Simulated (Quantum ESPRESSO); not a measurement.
# Energy of MnRh against its magnetic moment

MnRh in the cubic space group Pm3̄m, a = 3.044 Å. The total spin moment was held at a series of values (the cell holds 2 atoms), calculated in Quantum ESPRESSO with the PBEsol functional (a plane-wave cutoff of 544 eV and 10 × 10 × 10 k-points). The second plot shows the slope dE/dM, which is the magnetic field needed to hold each moment (1 meV/μB is 17.3 T). Energies count from the state without a moment.

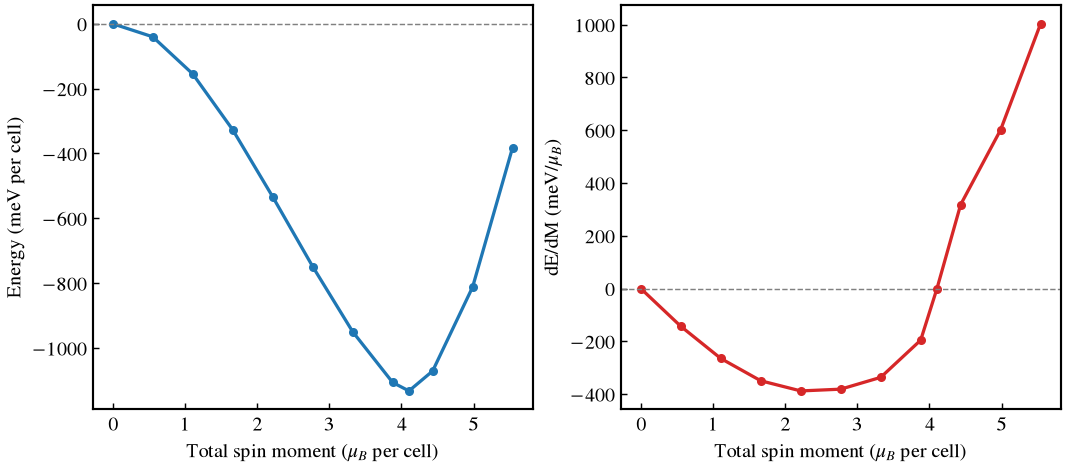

The energy falls as soon as a moment forms, so the state without spin is unstable, as by Stoner's criterion. A run with a free moment settles at 4.10 μB per cell, where the slope vanishes. The lowest point of the curve is 1130 meV below the state without spin. Holding 5.54 μB would take about 17000 T, far more than any laboratory magnet gives. Antiferromagnetic orders need runs of their own, so this doesn't tell whether one of them lies lower.

Measured cost of this study's runs, whether or not they are used above (Quantum ESPRESSO's pw.x, SCF, PBEsol, spin-polarised, MnRh, 2 atoms, k-mesh 10×10×10, cutoff 544.2 eV): 12 runs, 16 to 23 s each, on 2 MPI ranks of Arm Neoverse V2, shared host.

[This study's Quantum ESPRESSO runs used version 7.5.]
